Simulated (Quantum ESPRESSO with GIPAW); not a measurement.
# MgF₂: what parts the ¹⁹F shieldings of F(1) and F(2)

MgF₂ (space group Imma, No. 74). Shieldings were computed by the GIPAW method with PBEsol in Quantum ESPRESSO, after the atoms had been relaxed in the given cell. The method adds up four parts: the currents of the core electrons, of the valence electrons as smooth waves, and two corrections for what these waves miss close to the nucleus, one diamagnetic and one paramagnetic.

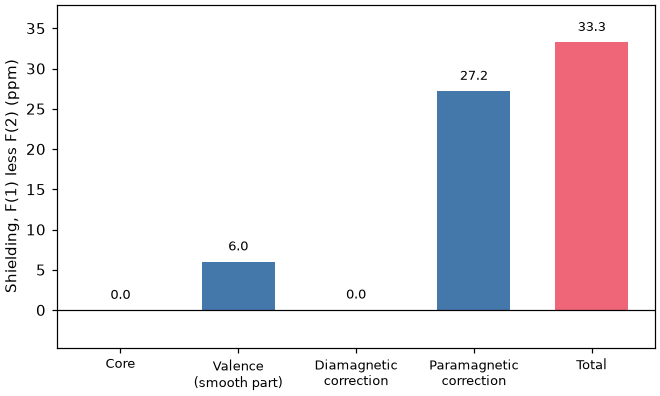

```
site          neighbours   core  valence  diamagnetic corr. paramagnetic corr. shielding (ppm)
F(2)  three Mg at 2.01 Å  305.8    106.1               43.5               −90.5            364.9
F(1)    two Mg at 1.89 Å  305.8    112.1               43.5               −63.2            398.2
```

F(1) is shielded by 33.3 ppm more than F(2). Most of this, 27.2 ppm, comes from the paramagnetic correction. The core, though it shields strongly, is taken from the free atom and drops out of the difference. The paramagnetic part depends on how easily the field mixes filled with empty states around the atom, which is where neighbours and bonds tell. MgF₂ normally takes another structure (P4₂/mnm).

Measured cost of this study's runs, whether or not they are used above (PBEsol, MgF2, 6 atoms, k-mesh 6×6×6, cutoff 65 Ry), all on 4 MPI ranks of Arm Neoverse V1, shared host:

| program | run | wall time |
| --- | --- | --- |
| Quantum ESPRESSO's pw.x | SCF | 65 s |
| Quantum ESPRESSO's gipaw.x | NMR shieldings | 24 min |

Each time is that of one step. Some steps read the files of earlier runs, which need not all be listed here.

[This study's Quantum ESPRESSO runs used a patched development version (8.0dev).]
